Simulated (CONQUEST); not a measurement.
# Run report: TiAu, band-structure run

TiAu (2 atoms in the cell), computed with Kohn-Sham DFT of a periodic cell, PBE, PseudoDojo NC PBE, no spin polarisation (CONQUEST 1.3).

The structure derives from an entry of the Crystallography Open Database.

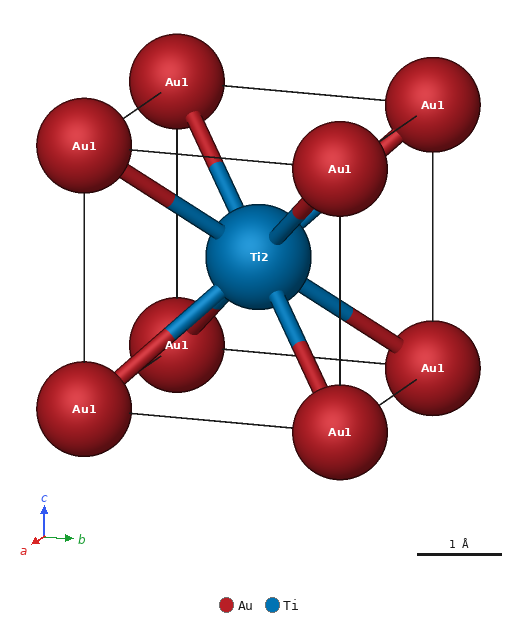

The structure (ball-and-stick view of the cell of the calculation, seen slightly off an axis; atoms are numbered from 1 in the order of the input).

Input
```
IO.Title TiAu
IO.Coordinates coords.dat
IO.FractionalAtomicCoords F
IO.Iprint 2
IO.Iprint_init 1
General.NumberOfSpecies 2
General.PseudopotentialType hamann
General.DistanceUnits A
AtomMove.TypeOfRun static
AtomMove.FullStress T
Grid.GridCutoff 150
DM.SolutionMethod diagon
Diag.MPMesh F
Diag.kT 0.00367493
minE.SCTolerance 1e-6
SC.MaxIters 100
minE.SelfConsistent F
General.LoadRho T
Diag.KspaceLines T
Diag.NumKptLines 6
Diag.NumKpts 6
IO.writeDOS T
%block ChemicalSpeciesLabel
1 196.970 Au
2 47.880 Ti
%endblock
%block Diag.KpointLines
0.000000 0.000000 0.000000
0.000000 0.500000 0.000000
0.000000 0.500000 0.000000
0.500000 0.500000 0.000000
0.500000 0.500000 0.000000
0.000000 0.000000 0.000000
0.000000 0.000000 0.000000
0.500000 0.500000 0.500000
0.500000 0.500000 0.500000
0.000000 0.500000 0.000000
0.500000 0.500000 0.000000
0.500000 0.500000 0.500000
%endblock
```

Launch command:
```bash
Conquest (self-consistent run, then this one in the same folder)
```

Log
```
Simulation cell dimensions:     3.2540 A  x     3.2540 A  x     3.2540 A

      Atomic coordinates (A )
         Atom         X         Y         Z  Species
            1    0.0000    0.0000    0.0000        1
            2    3.0746    3.0746    3.0746        2
    Using
        This calculation includes non-local pseudopotentials,
         with a maximum core radius of      8.22691935

    Job title: TiAu
    Job to be run: static calculation

    Ground state search:
      Support functions represented with PAO basis
      1:1 PAO to SF mapping
      Non-spin-polarised electrons
      Solving for the K matrix using diagonalisation
      Using Fermi-Dirac smearing

    Integration grid size:     36 x   36 x   36

    Integration grid spacing:  0.090 A  x 0.090 A  x 0.090 A

    Number of species:  2
    --------------------------------------------------------
    |   #  mass (au)  Charge (e)  SF Rad (A )  NSF  Label  |
    --------------------------------------------------------
    |   1    196.970      19.000        3.887   10  Au     |
    |   2     47.880      12.000        4.519   10  Ti     |
    --------------------------------------------------------

    The functional used will be GGA PBE96

           radial cut-off to be used is taken to be max PAO cut-off radius for this species:    7.115108

           greatest ang. mom. for making density from PAOs:  2

           radial cut-off to be used is taken to be max PAO cut-off radius for this species:    8.226919

           greatest ang. mom. for making density from PAOs:  2
    Minimum blocs/proc is      729. Maximum blocs/proc is      729
    set_atom_dens: In set_atomic_density, electrons :      31.000000000000
 matrix_size & matrix_size_padH =           20          20

    Screened ion int: energy:    -162.308171295535 Ha

          Harris-Foulkes Energy            :      -207.430390900956041 Ha
          GroundState Energy (E-(1/2)TS)   :      -207.432034380791066 Ha
          Free Energy (E-TS)               :      -207.433677860626091 Ha
          DFT Total Energy                 :      -206.933563317934414 Ha
          Total number of electrons        :        31.000002792057842
      | Number of electrons      =        31.000003
      |* band energy as 2Tr[K.H] =       -38.874584184968064 Ha
      |  screened ion-ion energy =      -162.308171295534947 Ha
      |  Ha correction           =         0.011721878834626 Ha
      |  XC correction           =        -6.259357299287657 Ha
      | GS Energy as E-(1/2)TS   =      -207.432034380791066 Ha
      | Free Energy as E-TS      =      -207.433677860626091 Ha
      |* Harris-Foulkes energy   =      -207.430390900956041 Ha
      |* DFT total energy        =      -206.933563317934414 Ha
      |  estimated accuracy      =        -0.496827583021627 Ha
    get_E_and_F: Change in energy during last step of electronic optimisation:  0.00000E+00

    BIBLIOGRAPHY: Please consider citing the following references in the conquest.bib file

    CONQUEST:         Bowler2002pt, Miyazaki2004, Nakata2020
    Basis:            Bowler2019
    DM:               Bowler:2006xr
    Pseudopotentials: Hamann2013, Bowler2019
    XC functional:    Perdew1996
```

Summary

- outcome: converged
- space group (tolerance 0.01 Å): Pm-3m (221)
- electrons treated: 31
- Fermi energy of the self-consistent step: −3.142 eV
- gap on the band path: 0.00 eV
- hardware: 1 thread of AMD EPYC (Zen 5), 16 GiB of memory available, shared host
- wall time: 2.6 s
- peak memory: 0.21 GiB

Remarks

Points of doubt noted for this run: output prints bohr positions as angstrom; small atomic basis. Spin–orbit coupling is left out, which matters for Au.
